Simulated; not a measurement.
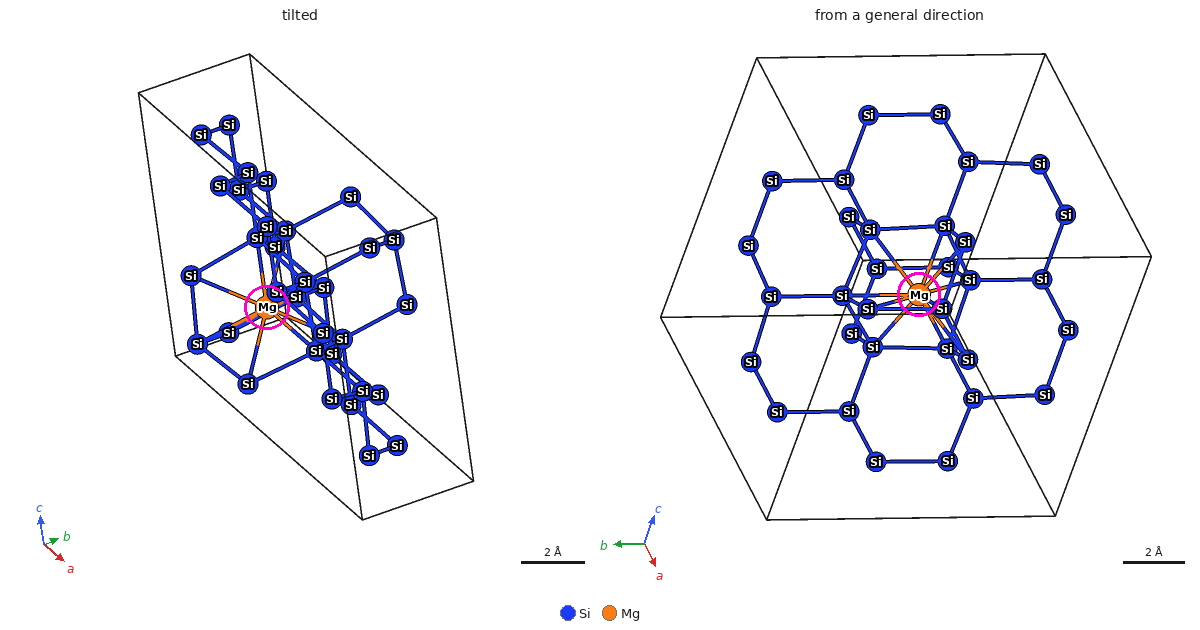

Drawn in the ball-and-stick manner and seen slightly off an axis and from a general direction. Atoms at the boundary of the supercell (the box) are drawn once for each face, edge or corner they touch. The host is Si, in a cell of 32 sites, and the cell carries a charge of +1. A ring marks the defect's site.

Where does the cell differ from the host, and how?

Answer. An interstitial magnesium atom. It is bonded to ten Si at about 2.5 to 2.8 Å.

Electronic-structure method: DFT PBE, scalar-relativistic, plane waves, PAW. Parameters: plane-wave cutoff 420 eV, a 3×3×3 grid in reciprocal space, Gaussian smearing of 0.01 eV, collinear spins.

Is a magnetic moment found?

Answer. No net moment in this solution; with an odd number of electrons that comes from partly filled bands.

The atoms were relaxed in the host's cell with DFT PBE, scalar-relativistic, plane waves, PAW.

Time and hardware: the PBE relaxation behind this (33 atoms in its input) took 3.4 min on 4 threads of Intel Xeon Platinum 8488C (Sapphire Rapids), with a peak memory of 2.5 GiB. The machine was shared, so the time is rough. The program was a development build.
